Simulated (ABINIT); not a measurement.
# MgTe (Fm-3m): a self-consistent loop beyond G0W0, cycle by cycle, part 3 of 3

How far does self-consistency move the gap of MgTe (Fm-3m)?

ABINIT 10.8.3; LDA and many-body steps on it, plane waves. Known limits of the many-body steps: not at the basis limit; no spin-orbit coupling; coarse k mesh.

So far. Step 10 (evGW, cycle 1): Against G0W0 in ABINIT (4×4×4 mesh, 80 bands, screening to 130.6 eV, Godby-Needs plasmon pole), the gap moves by +0.243 eV. Step 13 (evGW, cycle 2): Against the cycle before, the gap moves by +0.012 eV.

**15. Screening, 4×4×4 mesh, 80 bands, screening to 130.6 eV**

This step: RPA screening on LDA from quasiparticle energies, plane waves, norm-conserving pseudopotentials.

Contents of run.abi:

```
acell 3*1.0 Angstrom
rprim 
  -0.000000000000 2.972395220000 2.972395220000
  2.972395220000 0.000000000000 2.972395220000
  2.972395220000 2.972395220000 0.000000000000
ntypat 2
znucl 12 52
natom 2
typat 1 2
xred 
  0.000000000000 0.000000000000 0.000000000000
  0.500000000000 0.500000000000 0.500000000000
pp_dirpath "pseudos"
pseudos "Mg.upf, Te.upf"
ecut 39
ngkpt 4 4 4
nshiftk 1
shiftk 0 0 0
kptopt 1
chksymbreak 0
istwfk *1
occopt 1
irdwfk 1
optdriver 3
nband 80
ecuteps 4.8
inclvkb 2
awtr 1
symchi 1
irdqps 1
gwcalctyp 10
nqptdm 7
qptdm 
  0.2500000000 0.0000000000 0.0000000000
  0.5000000000 0.0000000000 0.0000000000
  0.2500000000 0.2500000000 0.0000000000
  0.5000000000 0.2500000000 0.0000000000
  -0.2500000000 0.2500000000 0.0000000000
  0.5000000000 0.5000000000 0.0000000000
  -0.2500000000 0.5000000000 0.2500000000
indata_prefix "in"
outdata_prefix "out"
tmpdata_prefix "tmp"
```

Contents of mrgscr.stdin:

```
2
merged
q0_SCR
out_SCR
1
```

The run is started by

```
$ OMP_NUM_THREADS=1 mpirun -n 8 abinit run.abi > log; mrgscr < mrgscr.stdin
```

Numbers of over 12 decimals in the logs are rounded to 6 here.

What it wrote:

```text
.Version 10.8.3 of ABINIT. v10.8.2 released Aug 2026.

 Symmetries : space group Fm -3 m (#225); Bravais cF (face-center cubic)
[... echo of the input left out ...]
== DATASET  1 ==================================================================
-   mpi_nproc: 8, omp_nthreads: 1 (-1 if OMP is not activated)

--- !DatasetInfo
iteration_state: {dtset: 1, }
dimensions: {natom: 2, nkpt: 8, mband: 80, nsppol: 1, nspinor: 1, nspden: 1, mpw: 4156, }
cutoff_energies: {ecut:  39.0, pawecutdg:  -1.0, }
[...]
q-point number  1        q = ( 0.250000, 0.000000, 0.000000) [r.l.u.]
--------------------------------------------------------------------------------
[... chi0 elements left out ...]
  Average fulfillment of the sum rule on Im[epsilon] for q-point    2 :     57.81  [%]

--------------------------------------------------------------------------------
  q-point number  2        q = ( 0.500000, 0.000000, 0.000000) [r.l.u.]
--------------------------------------------------------------------------------
[... chi0 elements left out ...]
  Average fulfillment of the sum rule on Im[epsilon] for q-point    3 :     52.09  [%]

 [... 5 further q-points ...]
```

Run time: 13 s. Hardware: 8 MPI ranks of Arm Neoverse V1, shared host; peak memory 1.4 GiB; 1.8 min of CPU time.

This step gave:

| Item | Value |
| --- | --- |
| plasma frequency | 29.88 eV |
| plane waves in the screening matrix | 169 |

This screening reads the quasiparticle levels of the cycle before.

**16. evGW, cycle 3**

This step: evGW on LDA, plane waves, norm-conserving pseudopotentials.

run.abi: that of step 15 with these lines changed.

```diff
@@ -23,12 +23,10 @@
 irdwfk 1
-optdriver 3
+optdriver 4
 nband 80
-ecuteps 4.8
-inclvkb 2
-awtr 1
-symchi 1
-irdqps 1
 gwcalctyp 10
-nqptdm 7
-qptdm 
+ecutsigx 39
+symsigma 1
+nkptgw 8
+kptgw 
+  0.0000000000 0.0000000000 0.0000000000
   0.2500000000 0.0000000000 0.0000000000
@@ -40,2 +38,15 @@
   -0.2500000000 0.5000000000 0.2500000000
+bdgw 
+  15 27
+  15 27
+  15 27
+  15 27
+  15 27
+  15 27
+  15 27
+  15 27
+ecuteps 4.8
+irdscr 1
+ppmodel 1
+irdqps 1
 indata_prefix "in"
```

The run is started by

```
$ OMP_NUM_THREADS=1 mpirun -n 8 abinit run.abi > log
```

What it wrote:

```text
.Version 10.8.3 of ABINIT. v10.8.2 released Aug 2026.

 Symmetries : space group Fm -3 m (#225); Bravais cF (face-center cubic)
[... echo of the input left out ...]
== DATASET  1 ==================================================================
-   mpi_nproc: 8, omp_nthreads: 1 (-1 if OMP is not activated)

--- !DatasetInfo
iteration_state: {dtset: 1, }
dimensions: {natom: 2, nkpt: 8, mband: 80, nsppol: 1, nspinor: 1, nspden: 1, mpw: 4156, }
cutoff_energies: {ecut:  39.0, pawecutdg:  -1.0, }
[...]
.  kptgw no:  6; Maximum DeltaE = (   0.002   0.001) for band index: 11
.  kptgw no:  7; Maximum DeltaE = (   0.003   0.005) for band index: 13
.  kptgw no:  8; Maximum DeltaE = (   0.002   0.005) for band index: 12

== END DATASET(S) ==============================================================
================================================================================

 -outvars: echo values of variables after computation  --------
           etotal      0.0000000000E+00
            nband          80
             nkpt           8
          spgroup         225
 [... the other variables as echoed above ...]

 Calculation completed.
```

Wall time 45 s (8 MPI ranks); peak memory 2.6 GiB.

This step gave:

| Property | Result |
| --- | --- |
| quasiparticle gap on the mesh | 1.334 eV |
| gap of the density functional on the mesh | 0.3557 eV |
| k of the valence top | 0, 0, 0 |
| k of the conduction bottom | 0.5, 0.5, 0 |
| least direct quasiparticle gap on the computed points | 3.372 eV |

Against the cycle before, the gap moves by +0.001 eV.

**17. Side by side**

Times are wall times on 8 MPI ranks of Arm Neoverse V1, shared host, good to a factor of about two. A run's time includes the screening step that it read.

```
           run   mesh  bands  screening cutoff (eV)  DFT gap (eV)  gap on the mesh (eV)  direct (eV)  ε∞ used  time
          G0W0  4×4×4     80                  130.6         0.356                 1.078        3.068    13.56  19 s
evGW0, cycle 1  4×4×4     80                  130.6         0.356                 1.259        3.304    13.56  59 s
evGW0, cycle 2  4×4×4     80                  130.6         0.356                 1.166        3.176    13.56  59 s
evGW0, cycle 3  4×4×4     80                  130.6         0.356                 1.176        3.191    13.56  59 s
 evGW, cycle 1  4×4×4     80                  130.6         0.356                 1.321        3.357    10.74  63 s
 evGW, cycle 2  4×4×4     80                  130.6         0.356                 1.333        3.371    10.40  62 s
 evGW, cycle 3  4×4×4     80                  130.6         0.356                 1.334        3.372    10.37  63 s
```

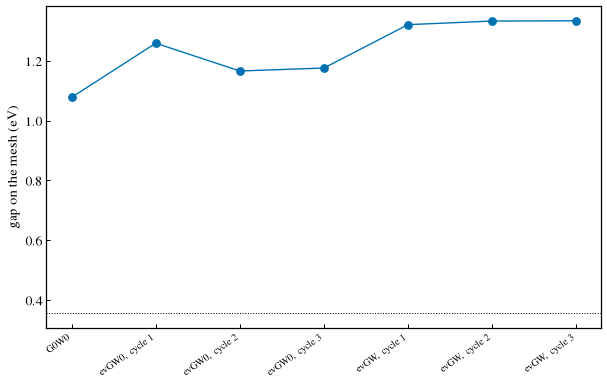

The gap through the cycles; the dotted line is the starting gap.

**18. What came out**

```yaml
g0w0: 1.078 eV
evgw0_cycle_1: 1.259 eV
evgw0_cycle_2: 1.166 eV
evgw0_cycle_3: 1.176 eV
evgw_cycle_1: 1.321 eV
evgw_cycle_2: 1.333 eV
evgw_cycle_3: 1.334 eV
known_limits: not at the basis limit; no spin-orbit coupling; coarse k mesh
```

**Reading.** Only the bands that the input lists are updated; the others, empty or deep, keep the functional's energies or take a rigid shift. The evGW loop starts from the last levels of evGW0, so its cycles and time come on top of those. evGW0 ends at 1.18 eV, +0.10 eV from G0W0, after 3 cycles that took 2.2 min beside the first screening; the last moved the gap by 0.010 eV. evGW ends at 1.33 eV, +0.26 eV from G0W0, after 3 cycles that took 3.1 min beside the first screening; the last moved the gap by 0.001 eV. The first cycle of evGW0 takes the full correction, without the factor Z, so it overshoots the one-shot value. Bands and cutoff are finite, so the gap is not at the basis limit. The miss can reach some tenths of an eV and take either sign; the mesh is an error of its own. The 4×4×4 mesh is coarse for this cell, which bears on the long-range parts of exchange and screening. In the updated screening the q = 0 part is built from Kohn-Sham bands under a rigid shift, the other q from the quasiparticle levels. The many-body steps are scalar-relativistic: spin-orbit coupling is not in them.

[Paths, hosts, dates, memory and timing lines, banners, echoed tables and standing remarks are left out of the program output.]

[Logs are printed without paths, hosts, clocks, repeated set-up lines and the standing remarks that a program may print on its own settings, such as how far it seeks lower states.]

[Runs of the session that timed out or met a known fault of the program may be left out.]

[Hosts, paths, dates, database ids (printed as entryN), source tags and the programs' standing remarks are cut or masked in the printed files.]

[G0W0 gaps are taken among the corrected bands and points alone; a level outside them can change the order at an edge.]

[Where the unnamed code stands beside ABINIT at settings called matched, ABINIT's density can come from a denser mesh and the files from another edition; pairs whose starting gaps differed by over 0.03 eV were left out, so agreement reads better than it is.]
